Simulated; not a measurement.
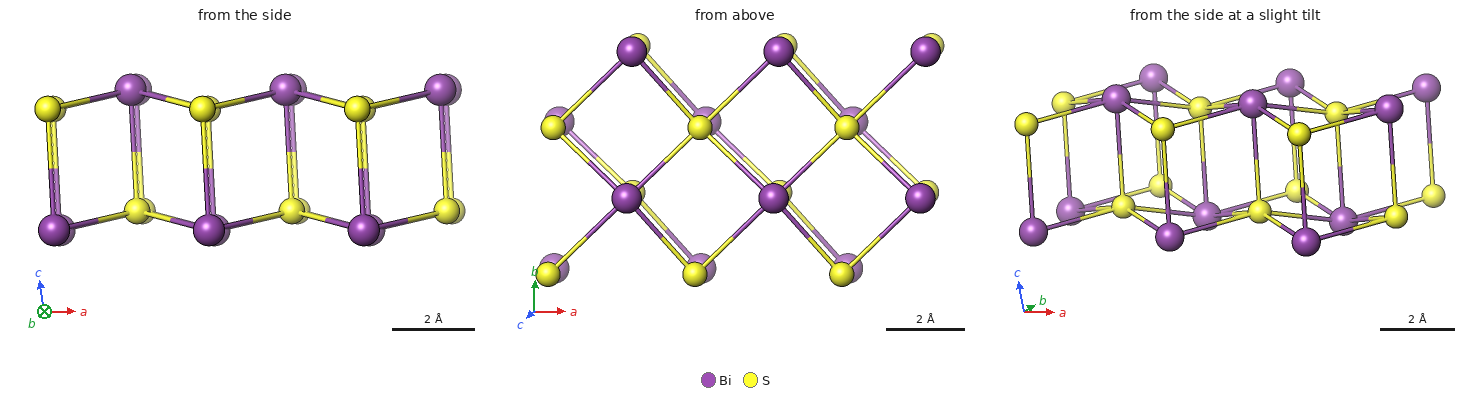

A ball-and-stick picture of a periodic sheet, seen from the side, from above and from the side at a slight tilt. The surface normal points up in side views; the vacuum is left out. 3×2 cells are drawn in the plane, with atoms at the edges repeated.

The cell holds 2 Bi, 2 S.

How far apart are the outermost atoms along the normal?

About 3.5 Å from the lowest to the highest atom.

How are the atoms coordinated and connected?

Each Bi has five S in a distorted square pyramidal arrangement at about 2.7 to 3.0 Å. Each S atom is coordinated by five Bi in a distorted square pyramidal arrangement at about 2.7 to 3.0 Å. The bonds build BiS layers parallel to the surface.

Starting structure: a structure listed in the Materials Project. The cell was then strained or its atoms displaced on purpose. It went into a calculation with the program.

At this level of theory the run's own cell isn't at rest (compressed, at 5 GPa), so its distances can differ from those at equilibrium, the more so the softer the solid.

Run time: the PBE single point behind this (4 atoms in its input) took 30 s (wall time) on one thread (processor not recorded). The program was a development build.
